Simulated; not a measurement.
Geometry relaxation, with input and output: Ta₂Si (part 1 of 2)

- system: Ta₂Si (I4/mcm, 6 atoms in the cell)
- method: DFT PBEsol, scalar-relativistic, plane waves, PAW, no spin polarisation

The structure was made by swapping elements on the sites of another compound; it need not be a known phase. It belongs to a series of runs on one base structure; here: Hf -> Ta on all its sites, cell and atoms relaxed. Figures and captions count atoms from 1; the log counts them from 0 in places.

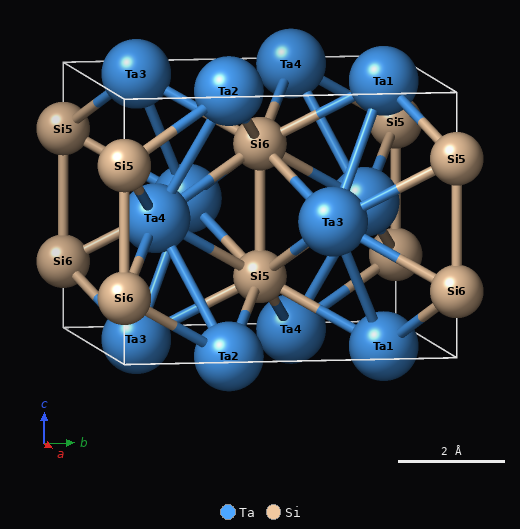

Figure 1. The structure as given in the input (ball-and-stick view of the cell 2 times as large as that of the calculation, set on its symmetry axes, seen slightly off an axis; atoms are numbered from 1 in the order of the input). An atom can appear more than once, as a periodic image.

## Input
```yaml
crystal:
  lattice:
    - [-3.2066476538, 3.2066476538, 2.5331532805]
    - [3.2066476538, -3.2066476538, 2.5331532805]
    - [3.2066476538, 3.2066476538, -2.5331532805]
  atoms:
    - { symbol: Ta, position: [0.8432528486, 0.6567471514, 0.5] }
    - { symbol: Ta, position: [0.3432528486, 0.8432528486, 0.1865056971] }
    - { symbol: Ta, position: [0.1567471514, 0.3432528486, 0.5] }
    - { symbol: Ta, position: [0.6567471514, 0.1567471514, 0.8134943029] }
    - { symbol: Si, position: [0.75, 0.75, 0.0] }
    - { symbol: Si, position: [0.25, 0.25, 0.0] }
basis:
  ecutwfc: 420
kpoints:
  mp_grid: { grid: [6, 6, 6] }
hamiltonian:
  xc: pbesol
scf:
  occupations: { method: gaussian, width: 0.1 }
output:
  forces: true
  stress: true
  eigenvalues: true
relax:
  adjacent_minimum: "off"
  f_tol: 0.05
  max_steps: 60
  cell: { stress_tol: 0.5 }
```

Machine: 2 threads of Arm Neoverse V2, 24 GiB of memory available, shared host.

Command:
```bash
dft run input.yaml --threads 2 --pin off --max-ram 5120MiB --backend cpu --events-out ev --progress --plain --runs-dir out
```

## What the program printed
```
Engine: dft, aarch64-unknown-linux-gnu
Pseudopotentials: kind: paw
Pseudopotential: Ta, paw, valence charge 13, recommended cutoff 420 eV (normal), Ta.paw
Pseudopotential: Si, paw, valence charge 4, recommended cutoff 420 eV (normal), Si.paw
Functional definition: PBEsol
  exchange = pbesol_x
  correlation = pbesol_c
Crystal: 6 atoms, lattice volume = 104.189 Å³
Basis set: ecut = 420 eV, 2041 PW (Γ), exchange–correlation on 72×72×72 points (8 copies of the dense FFT grid, shifted against one another)
Bands: 36, of which v1, the nominal top of the filled ones, is band 30 counted from 1 (29 counted from 0)
Symmetry: 16 space group operations
Space group: I4/mcm (ITA 140), of the structure as read, at distance tolerance 4.7e-5 Å
k-points: 30 of 216
Non-local potential: Ta, projectors of the file, l = 0: 3, l = 1: 2, l = 2: 2, l = 3: 1
Non-local potential: Si, projectors of the file, l = 0: 2, l = 1: 2, l = 2: 2
PAW form: soft (Blöchl's): semilocal exchange-correlation on the pseudo side does not see the compensation charge
PAW frozen core: Ta, regenerated for the run's functional, and the local potential with it (the file was generated under x = pbe(κ = 0.804, μ = 0.2195149727645171), c = pbe(β = 0.06672455060314922))
PAW frozen core: Si, regenerated for the run's functional, and the local potential with it (the file was generated under x = pbe(κ = 0.804, μ = 0.2195149727645171), c = pbe(β = 0.06672455060314922))
PAW one-centre angular grid: Ta, 590 points (default); XC on 64 Gauss nodes
PAW one-centre angular grid: Si, 110 points (default); XC on 64 Gauss nodes
Initial density: superposition of atomic densities (neutral atoms: chi_scale 0, normalization atom), corrected by the library's trained network
Initial wavefunctions: pseudopotential atomic-orbital guess
Functional: x = pbesol(κ = 0.804, μ = 0.12345679012345678), c = pbesol(β = 0.046)
SCF iter   1: F=—  HF=-40471.898011 eV  |F-HF|=—  |Δ(HF+E_count)|=         —  Δρ=4.18e-3  dr2=2.21e-2  ethr=1.77e-3  ⟨swp⟩=5.7  Hψ=4506  notcnv=0
preconditioner: auto → Kerker (q_TF=auto, 2.489 Å⁻¹)  [metal: Δε(μ)=0.018 eV  Ē_g=5.093 eV  σ=0.100 eV  W_gap=0.10  n_scr=18 (ndim 8)  ℏωp=19.2 eV  f_vac=0.000  D(μ)=4.53/eV (n_scr^D=38)]
SCF iter   2: F=—  HF=-40471.893547 eV  |F-HF|=—  |Δ(HF+E_count)|=   4.46e-3  Δρ=2.34e-3  dr2=7.24e-3  ethr=3.69e-5  ⟨swp⟩=1.7  Hψ=1545  notcnv=0
SCF iter   3: F=—  HF=-40471.891605 eV  |F-HF|=—  |Δ(HF+E_count)|=   1.94e-3  Δρ=3.46e-4  dr2=1.48e-4  ethr=1.21e-5  ⟨swp⟩=2.0  Hψ=1429  notcnv=0
SCF iter   4: F=—  HF=-40471.891562 eV  |F-HF|=—  |Δ(HF+E_count)|=   4.22e-5  Δρ=1.06e-4  dr2=1.20e-5  ethr=2.47e-7  ⟨swp⟩=2.0  Hψ=1473  notcnv=0
SCF iter   5: F=—  HF=-40471.891576 eV  |F-HF|=—  |Δ(HF+E_count)|=   1.41e-5  Δρ=1.48e-5  dr2=1.77e-7  ethr=2.01e-8  ⟨swp⟩=2.0  Hψ=1469  notcnv=0
SCF iter   6: F=-40471.891576 eV  HF=-40471.891576 eV  |F-HF|=6.73e-9  |Δ(HF+E_count)|=   2.14e-8  Δρ=3.09e-6  dr2=1.21e-8  ethr=1.67e-10  ⟨swp⟩=8.2  Hψ=4408  notcnv=0
SCF 1 converged in 6 iterations: F = -40471.891576 eV  dr2 = 1.21e-8
  greatest PAW one-centre occupation: 1.000 electrons in one spin orbital (limit 2), on the Ta atom at site 3 (counted from 0), in its partial waves of l = 0
relax step   1: F+E_penalty+E_count = -40471.89157637 eV  Δ(F+E_penalty+E_count) = +0.000e0 eV  max|allowed force component| = 6.254e-1 eV/Å  Δτ_max = 0.0000 Å  P = -17.746 GPa  Ω = 104.189 Å³  (6 SCF iters, dr2 threshold 1.00e-7 eV, accepted)
Crystal: 6 atoms, lattice volume = 91.944 Å³
Basis set: ecut = 420 eV, 1801 PW (Γ), exchange–correlation on 72×72×72 points (8 copies of the dense FFT grid, shifted against one another)
Initial density: handed on by an earlier stage of this run
Initial wavefunctions: those handed on with the density
iter 1 solved again at ethr=2.60e-4 eV; its pass at ethr=3.10e-3 eV (dr2=1.56e-1 eV) is discarded
SCF iter   1: F=—  HF=-40472.586109 eV  |F-HF|=—  |Δ(HF+E_count)|=         —  Δρ=9.17e-3  dr2=1.59e-1  ethr=2.60e-4  ⟨swp⟩=1.0  Hψ=6468  notcnv=0
preconditioner: auto → Kerker (q_TF=auto, 2.541 Å⁻¹)  [metal: Δε(μ)=0.038 eV  Ē_g=5.656 eV  σ=0.100 eV  W_gap=0.21  n_scr=16 (ndim 8)  ℏωp=20.5 eV  f_vac=0.000  D(μ)=3.50/eV (n_scr^D=18)]
SCF iter   2: F=—  HF=-40472.559520 eV  |F-HF|=—  |Δ(HF+E_count)|=   2.66e-2  Δρ=5.36e-3  dr2=5.47e-2  ethr=2.60e-4  ⟨swp⟩=1.0  Hψ=1080  notcnv=0
SCF iter   3: F=—  HF=-40472.545489 eV  |F-HF|=—  |Δ(HF+E_count)|=   1.40e-2  Δρ=7.15e-4  dr2=7.96e-4  ethr=9.11e-5  ⟨swp⟩=2.0  Hψ=1440  notcnv=0
SCF iter   4: F=—  HF=-40472.545261 eV  |F-HF|=—  |Δ(HF+E_count)|=   2.29e-4  Δρ=1.30e-4  dr2=1.59e-5  ethr=1.33e-6  ⟨swp⟩=2.1  Hψ=1582  notcnv=0
SCF iter   5: F=—  HF=-40472.545267 eV  |F-HF|=—  |Δ(HF+E_count)|=   6.32e-6  Δρ=2.78e-5  dr2=6.14e-7  ethr=2.65e-8  ⟨swp⟩=2.1  Hψ=1550  notcnv=0
SCF iter   6: F=-40472.545267 eV  HF=-40472.545267 eV  |F-HF|=7.86e-10  |Δ(HF+E_count)|=   1.29e-7  Δρ=2.69e-6  dr2=2.66e-9  ethr=1.00e-9  ⟨swp⟩=6.8  Hψ=4325  notcnv=0
SCF 2 converged in 6 iterations: F = -40472.545267 eV  dr2 = 2.66e-9
relax step   2: F+E_penalty+E_count = -40472.54526686 eV  Δ(F+E_penalty+E_count) = -6.537e-1 eV  max|allowed force component| = 2.337e-1 eV/Å  Δτ_max = 0.0676 Å  P = +8.001 GPa  Ω = 91.944 Å³  energy of the carried Pulay correction = +3.735e-3 eV  (6 SCF iters, dr2 threshold 6.00e-7 eV, accepted)
Crystal: 6 atoms, lattice volume = 95.422 Å³
Basis set: ecut = 420 eV, 1897 PW (Γ), exchange–correlation on 72×72×72 points (8 copies of the dense FFT grid, shifted against one another)
iter 1 solved again at ethr=2.87e-5 eV; its pass at ethr=3.10e-3 eV (dr2=1.72e-2 eV) is discarded
SCF iter   1: F=—  HF=-40472.635111 eV  |F-HF|=—  |Δ(HF+E_count)|=         —  Δρ=3.32e-3  dr2=1.70e-2  ethr=2.87e-5  ⟨swp⟩=1.0  Hψ=5640  notcnv=0
preconditioner: auto → Kerker (q_TF=auto, 2.525 Å⁻¹)  [metal: Δε(μ)=0.073 eV  Ē_g=5.459 eV  σ=0.100 eV  W_gap=0.38  n_scr=18 (ndim 8)  ℏωp=20.1 eV  f_vac=0.000  D(μ)=2.47/eV (n_scr^D=16)]
SCF iter   2: F=—  HF=-40472.631988 eV  |F-HF|=—  |Δ(HF+E_count)|=   3.12e-3  Δρ=1.89e-3  dr2=5.86e-3  ethr=2.83e-5  ⟨swp⟩=1.1  Hψ=1083  notcnv=0
SCF iter   3: F=—  HF=-40472.630331 eV  |F-HF|=—  |Δ(HF+E_count)|=   1.66e-3  Δρ=2.13e-4  dr2=6.02e-5  ethr=9.76e-6  ⟨swp⟩=2.0  Hψ=1436  notcnv=0
SCF iter   4: F=—  HF=-40472.630318 eV  |F-HF|=—  |Δ(HF+E_count)|=   1.28e-5  Δρ=3.92e-5  dr2=1.13e-6  ethr=1.00e-7  ⟨swp⟩=2.0  Hψ=1604  notcnv=0
SCF iter   5: F=-40472.630318 eV  HF=-40472.630318 eV  |F-HF|=2.77e-8  |Δ(HF+E_count)|=   5.56e-8  Δρ=8.99e-6  dr2=6.62e-8  ethr=1.00e-9  ⟨swp⟩=6.9  Hψ=4700  notcnv=0
SCF 3 converged in 5 iterations: F = -40472.630318 eV  dr2 = 6.62e-8
relax step   3: F+E_penalty+E_count = -40472.63031811 eV  Δ(F+E_penalty+E_count) = -8.505e-2 eV  max|allowed force component| = 5.600e-2 eV/Å  Δτ_max = 0.0143 Å  P = -1.246 GPa  Ω = 95.422 Å³  energy of the carried Pulay correction = +2.627e-3 eV  (5 SCF iters, dr2 threshold 6.00e-7 eV, accepted)
Crystal: 6 atoms, lattice volume = 95.014 Å³
Basis set: ecut = 420 eV, 1881 PW (Γ), exchange–correlation on 72×72×72 points (8 copies of the dense FFT grid, shifted against one another)
iter 1 solved again at ethr=1.81e-6 eV; its pass at ethr=3.10e-3 eV (dr2=1.09e-3 eV) is discarded
SCF iter   1: F=—  HF=-40472.633372 eV  |F-HF|=—  |Δ(HF+E_count)|=         —  Δρ=7.87e-4  dr2=1.11e-3  ethr=1.81e-6  ⟨swp⟩=2.5  Hψ=5306  notcnv=0
preconditioner: auto → Kerker (q_TF=auto, 2.527 Å⁻¹)  [metal: Δε(μ)=0.040 eV  Ē_g=5.489 eV  σ=0.100 eV  W_gap=0.22  n_scr=18 (ndim 8)  ℏωp=20.2 eV  f_vac=0.000  D(μ)=2.33/eV (n_scr^D=16)]
SCF iter   2: F=—  HF=-40472.633182 eV  |F-HF|=—  |Δ(HF+E_count)|=   1.91e-4  Δρ=4.61e-4  dr2=3.75e-4  ethr=1.81e-6  ⟨swp⟩=1.1  Hψ=1082  notcnv=0
SCF iter   3: F=—  HF=-40472.633082 eV  |F-HF|=—  |Δ(HF+E_count)|=   1.00e-4  Δρ=7.36e-5  dr2=1.05e-5  ethr=6.25e-7  ⟨swp⟩=2.0  Hψ=1409  notcnv=0
SCF iter   4: F=-40472.633078 eV  HF=-40472.633078 eV  |F-HF|=1.06e-7  |Δ(HF+E_count)|=   3.67e-6  Δρ=1.65e-5  dr2=2.06e-7  ethr=1.00e-9  ⟨swp⟩=5.1  Hψ=5099  notcnv=0
SCF 4 converged in 4 iterations: F = -40472.633078 eV  dr2 = 2.06e-7
  greatest PAW one-centre occupation: 1.000 electrons in one spin orbital (limit 2), on the Ta atom at site 2 (counted from 0), in its partial waves of l = 0
relax step   4: F+E_penalty+E_count = -40472.63307773 eV  Δ(F+E_penalty+E_count) = -2.760e-3 eV  max|allowed force component| = 4.770e-2 eV/Å  Δτ_max = 0.0072 Å  P = -0.163 GPa  Ω = 95.014 Å³  energy of the carried Pulay correction = +2.755e-3 eV  (4 SCF iters, dr2 threshold 6.00e-7 eV, accepted)
Initial wavefunctions: pseudopotential atomic-orbital guess (no wavefunctions were taken with the density)
iter 1 solved again at ethr=2.01e-7 eV; its pass at ethr=3.10e-3 eV (dr2=1.21e-4 eV) is discarded
SCF iter   1: F=—  HF=-40472.631415 eV  |F-HF|=—  |Δ(HF+E_count)|=         —  Δρ=1.02e-4  dr2=1.23e-6  ethr=2.01e-7  ⟨swp⟩=3.2  Hψ=7216  notcnv=0
preconditioner: auto → Kerker (q_TF=auto, 2.527 Å⁻¹)  [metal: Δε(μ)=0.037 eV  Ē_g=5.486 eV  σ=0.100 eV  W_gap=0.21  n_scr=18 (ndim 8)  ℏωp=20.2 eV  f_vac=0.000  D(μ)=2.29/eV (n_scr^D=16)]
SCF iter   2: F=—  HF=-40472.631421 eV  |F-HF|=—  |Δ(HF+E_count)|=   5.66e-6  Δρ=5.38e-5  dr2=3.36e-7  ethr=2.06e-9  ⟨swp⟩=2.1  Hψ=1527  notcnv=0
SCF iter   3: F=-40472.631421 eV  HF=-40472.631421 eV  |F-HF|=2.04e-9  |Δ(HF+E_count)|=   2.79e-7  Δρ=2.08e-6  dr2=3.71e-9  ethr=1.00e-11  ⟨swp⟩=4.6  Hψ=5347  notcnv=0
SCF 5 converged in 3 iterations: F = -40472.631421 eV  dr2 = 3.71e-9
relax step   5: F+E_penalty+E_count = -40472.63142143 eV  Δ(F+E_penalty+E_count) = +1.656e-3 eV  max|allowed force component| = 4.762e-2 eV/Å  Δτ_max = 0.0000 Å  P = -0.191 GPa  Ω = 95.014 Å³  stress off target by 2.05e-1 GPa  SCF on the basis re-selected at this cell (its energy is not comparable with the rows above)  (3 SCF iters)
```

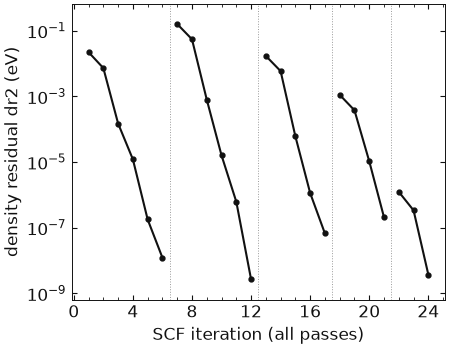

Figure 2. Convergence of the self-consistent field: density residual dr2 against the SCF iteration. The dotted lines part the SCF passes of the relaxation: geometry steps, rejected trials and re-solves on a re-selected basis. The 5 passes take 3 to 6 iterations each, 24 in all.

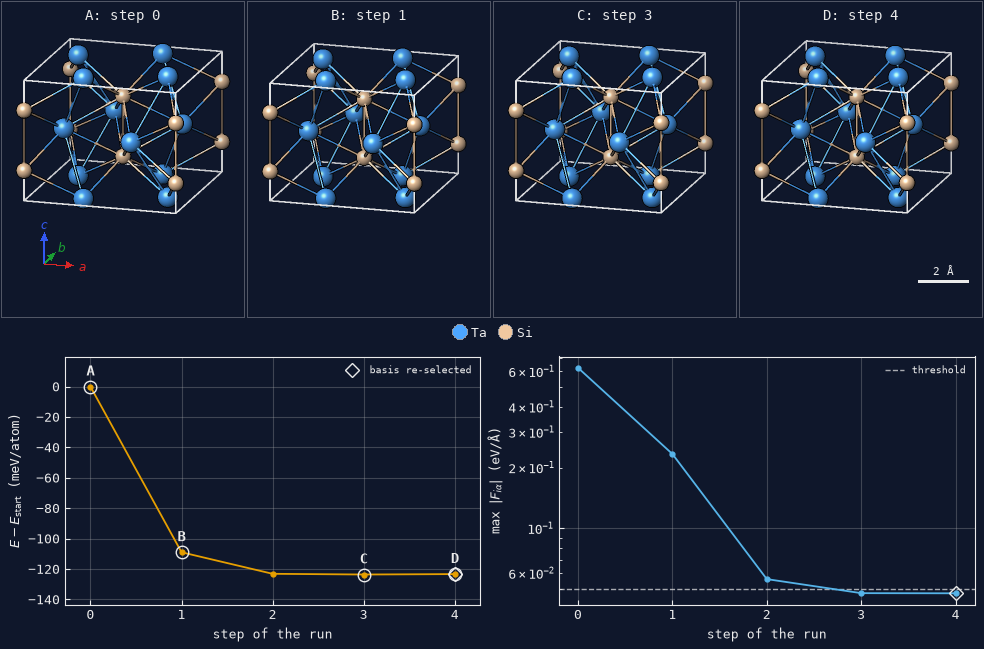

Figure 3. Frames of the relaxation (ball-and-stick view of the cell 2 times as large as that of the calculation, set on its symmetry axes, seen slightly off an axis) above the curves, on which the letters mark them (the first geometry is step 0 here and step 1 in the log).
